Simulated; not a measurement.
Run report: Fe³⁺, atomic calculation

Fe³⁺ (Z = 26, 23 electrons) in the configuration [Ar] 3d4 4p1 (high spin). Computed at this level: scalar-relativistic Kohn-Sham, LDA (Slater exchange, Perdew-Wang correlation), spin-polarised, spherical densities, finite nucleus (the in-house radial solver).

**The input**
```
Z 26
configuration [Ar] 3d4 4p1
relativity scalar-relativistic
functional lda,pw
spin polarised
nucleus finite rms 3.7377 fm
c 137.035999084
```

Energies in input and log are in hartree, lengths in bohr (the nuclear radius in fm).

**Log**
```
1s      1   1.0000        -258.38521291
2s      1   1.0000         -31.90527214
2p      1   3.0000         -27.48465808
3s      1   1.0000          -5.21954977
3p      1   3.0000          -3.96612329
3d      1   4.0000          -1.98014549
4p      1   1.0000          -1.03424106
1s      2   1.0000        -258.38201791
2s      2   1.0000         -31.81115481
2p      2   3.0000         -27.41087301
3s      2   1.0000          -5.03194588
3p      2   3.0000          -3.78209081
3d      2   0.0000          -1.79967466
4p      2   0.0000          -0.94129878
Etot -1267.3746583735863
Ekin 1282.0862619243471
Encl -2994.094238881652
Eh 496.60760913255376
Exc -51.974290548835185
err 2.442037804053643e-09
it 14
```

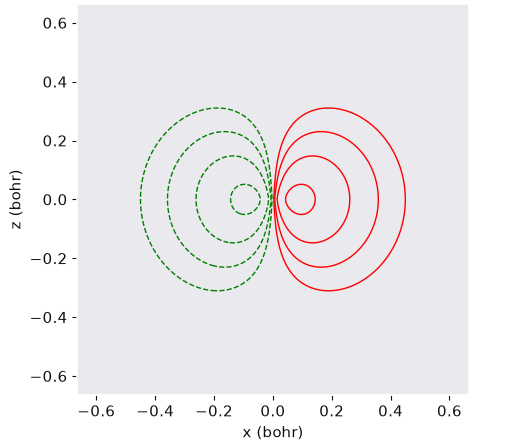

Figure 1. One occupied orbital of down spin is shown. In the xz plane through the nucleus, contours of ψ are drawn, solid for positive and dashed for negative values, each about twice the one before. The radial function comes from the spherical calculation and is multiplied by a real spherical harmonic; the overall sign is chosen so that the largest lobe of P(r) is positive; at the scalar-relativistic level it is the large component. It is 2p(x) of down spin. It has the nodal plane yz and no radial node. The maximum of P² lies at 0.180 bohr, ⟨r⟩ = 0.236 bohr, 90 % of the charge lies within 0.386 bohr, and the eigenvalue is −745.9 eV, with 3 electrons in the shell for this spin.

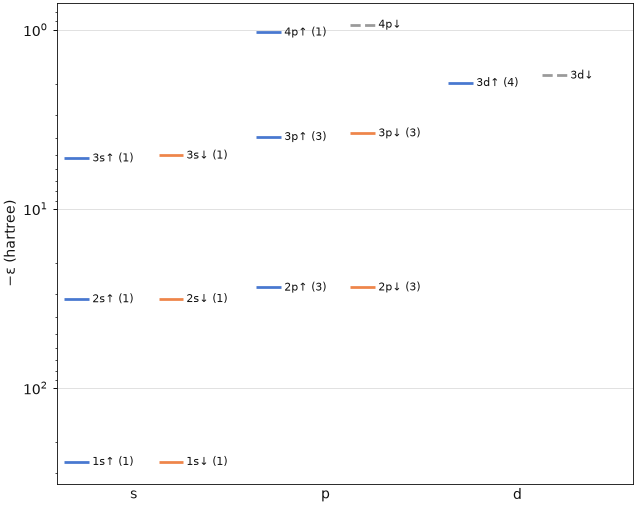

Figure 2. The occupied levels and a few empty ones, on a logarithmic scale of binding energy, are drawn by angular momentum (occupations in brackets, up spins at the left of each column and down spins at the right, empty levels dashed). The highest occupied level is 4p up at −1.03 hartree. The highest 6 occupied levels, from the top down, are 4p up (−1.03 hartree), 3d up (−1.98 hartree), 3p down (−3.78 hartree), 3p up (−3.97 hartree), 3s down (−5.03 hartree), 3s up (−5.22 hartree). The lowest empty level drawn is 3d down at −1.80 hartree. The largest exchange splitting (down less up) among the shells drawn in both spins is that of 3s, 0.188 hartree. The order isn't aufbau: the empty 3d down level lies under the highest occupied one.

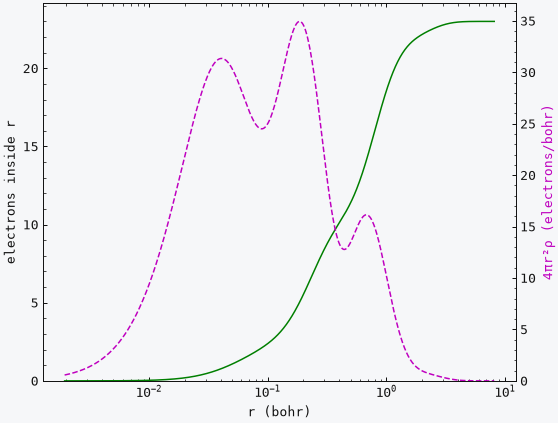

Figure 3. The number of electrons inside radius r (solid) and the radial density 4πr²ρ (dashed). The count levels off at 23 electrons. Half of them lie within 0.508 bohr, 90 % within 1.30 bohr and 99 % within 3.01 bohr. The radial density has minima at 0.0886 and 0.443 bohr, where the count stands at 2.1 and 10.6; these part the shells that the density resolves.

**Results in brief**

```tsv
quantity	value
outcome	converged
total energy	−1267.3747 hartree
kinetic energy	1282.0863 hartree
electron–nucleus energy	−2994.0942 hartree
Hartree energy	496.607609 hartree
exchange–correlation energy	−51.974291 hartree
radius at density 0.001 e/bohr³	3.57 bohr
SCF iterations	14
hardware	1 CPU thread, shared host
```

Run time: the run behind this needed 0.17 s of wall time on one thread (processor not recorded).
